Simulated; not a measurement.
**SiH₅ (doublet): trial inputs and their diagnosis at distance Si1–H5 along a hydrogen transfer = 1.935 Å**

2 inputs are run for SiH₅ (doublet) as typed; the log has to tell whether the result can be used and what must change.

Method: the settings change from run to run; program: unnamed code, Gaussian basis.

10 further runs of the same task are left out: 5 that didn't finish, 5 set aside as unsound or not needed.

**1. What is computed**

The geometry derives from fragments relaxed apart (PBE0/def2-TZVP) and kept rigid, so it is no stationary point. A hydrogen atom is moved between rigid fragments.

6 atoms, charge 0, spin multiplicity 2.

Atoms are counted from 1 here; the program's logs count them from 0.

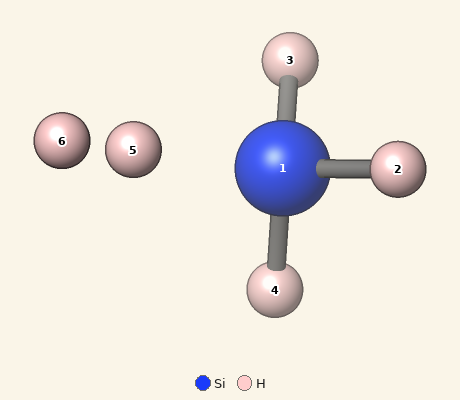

The structure; silicon blue, hydrogen pink; atoms are numbered from 1 in the order of the file.

**2. Input 1**

in.yaml

```yaml
crystal:
  periodic: [false, false, false]
  atoms:
    - {symbol: Si, position_ang: [-0.100729, 0.000000, 0.000000]}
    - {symbol: H, position_ang: [-0.595601, 1.399708, 0.000000]}
    - {symbol: H, position_ang: [-0.595600, -0.699854, 1.212183]}
    - {symbol: H, position_ang: [-0.595601, -0.699854, -1.212183]}
    - {symbol: H, position_ang: [1.834271, 0.000000, 0.000000]}
    - {symbol: H, position_ang: [2.759271, 0.000000, 0.000000]}
basis:
  gaussian: {orbitals: 6-31G}
magnetization: {spin_polarized: false, initial_magnetization: 1}
correlation: {method: ccsd_t, frozen_orbitals: {Si: 20}}
scf: {lower_state_search: light}
output: {forces: true}
```

Launch:

```
dft run in.yaml --threads 1 --pin off --events-out ev --progress --plain --max-ram 2393MiB
```

Standard output:

```text
Functional definition: HF
  name "HF"
  cite "Fock, Z. Phys. 61, 126 (1930) doi:10.1007/BF01340294"
  parent pbe
  exchange = exact_x
  correlation = 0
Error: "frozen_orbitals" has no count for H
```

It took 0.03 s on 1 thread of Arm Neoverse V1, shared host.

**Diagnosis.** The run was refused. The frozen-orbital counts are incomplete or too large. To mend it, leave frozen_orbitals out, or give each element a count that its core has.

**3. Input 2**

in.yaml

```yaml
crystal:
  periodic: [false, false, false]
  atoms:
    - {symbol: Si, position_ang: [-0.100729, 0.000000, 0.000000]}
    - {symbol: H, position_ang: [-0.595601, 1.399708, 0.000000]}
    - {symbol: H, position_ang: [-0.595600, -0.699854, 1.212183]}
    - {symbol: H, position_ang: [-0.595601, -0.699854, -1.212183]}
    - {symbol: H, position_ang: [1.834271, 0.000000, 0.000000]}
    - {symbol: H, position_ang: [2.759271, 0.000000, 0.000000]}
basis:
  gaussian: {orbitals: cc-pVDZ}
magnetization: {spin_polarized: false, initial_magnetization: 5}
hamiltonian: {xc: hf}
output: {orbitals: {seedname: orbitals}}
```

Launched as before.

Standard output, cut to the lines that bear on the results:

```text
Functional definition: HF
  name "HF"
  cite "Fock, Z. Phys. 61, 126 (1930) doi:10.1007/BF01340294"
  parent pbe
[...]
397 factors; integrals over basis functions are off by at most 1.2e-3 eV
[...]
a density is far from that of the atoms, so the factors are made again for it
430 factors; integrals over basis functions are off by at most 1.1e-3 eV
mean field -7922.07815497 eV, -291.1310024178 hartree, gradient 3.0e-5 eV, S^2 8.750000; 0 other end points of the search recorded, 0 dependent functions left out
reference -7922.07815497 eV, -291.1310024178 hartree; 12, 7 occupied and 31, 36 virtual orbitals, 430 factors
Total energy: -7922.07815497 eV, -291.1310024178 hartree
```

Run time: 1.2 s. Hardware: 1 thread of Arm Neoverse V1, shared host.

Diagnosis: The run converged, which proves nothing about the input. Far too many unpaired electrons are asked for. Its energy belongs to the state of multiplicity 6, not to the doublet that was meant. Fix: set initial_magnetization to that of the wanted state.

**4. How the runs ended**

```csv
input,level,ended,cause,time
1,CCSD(T) on ROHF/6-31G,refused,the frozen-orbital counts are incomplete or too large,0.03 s
2,HF/cc-pVDZ,converged,far too many unpaired electrons are asked for,1.2 s
```

1 refused, 1 converged. The input that converges on a wrong geometry or spin is the dangerous one: no error points at it, so geometry and ⟨S²⟩ have to be checked.
